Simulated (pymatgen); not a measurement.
# ZnCr₂Se₄ seen with X-rays and with neutrons

ZnCr₂Se₄, cubic, space group Fd3̄m (No. 227); a = 10.440 Å. Both patterns were computed from this one structure by kinematic theory, for Cu Kα radiation (1.5418 Å) and neutrons of 2.52 Å (nuclear scattering alone). The axis Q = 4π sin θ/λ doesn’t depend on the wavelength, so lines of the same planes stand at the same place.

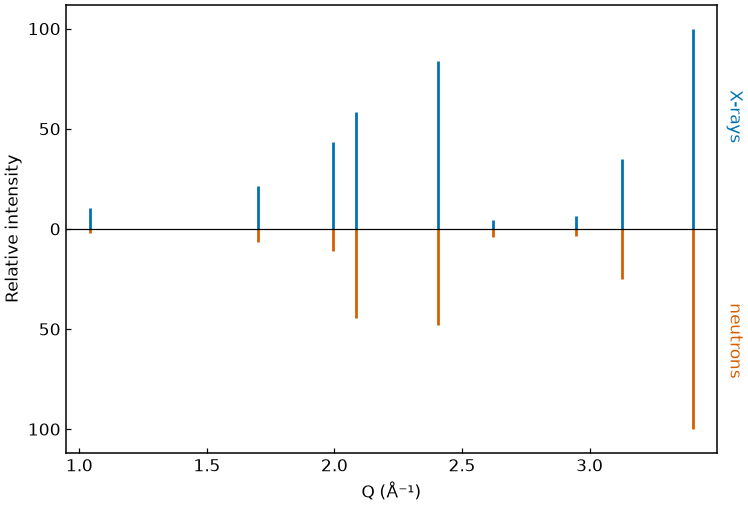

(440), at d = 1.845 Å, is the strongest line with both in the range shown. (400) goes from 84 % with X-rays to 48 % with neutrons. X-rays scatter from electrons, so Se with 34 of them outweighs Cr with 24, and the atoms' scattering falls off towards high Q. Neutrons scatter from nuclei, without such a fall-off, and with scattering lengths that have nothing to do with the number of electrons: 8.0 fm for Se, 5.7 fm for Zn and 3.6 fm for Cr. The X-ray pattern was computed with B factors of 1.3 to 1.6 Å², the neutron pattern with the atoms at rest. Both patterns are scaled to their strongest line in the range shown, and some weak lines are left out.

Wall times of the underlying runs (pymatgen, ZnCr2Se4), all on 1 thread of Intel Xeon Platinum 8375C at 2.90GHz (Ice Lake), shared host:

| run | wall time |
| --- | --- |
| X-ray powder pattern | 4 s |
| neutron powder pattern | 4.2 s |
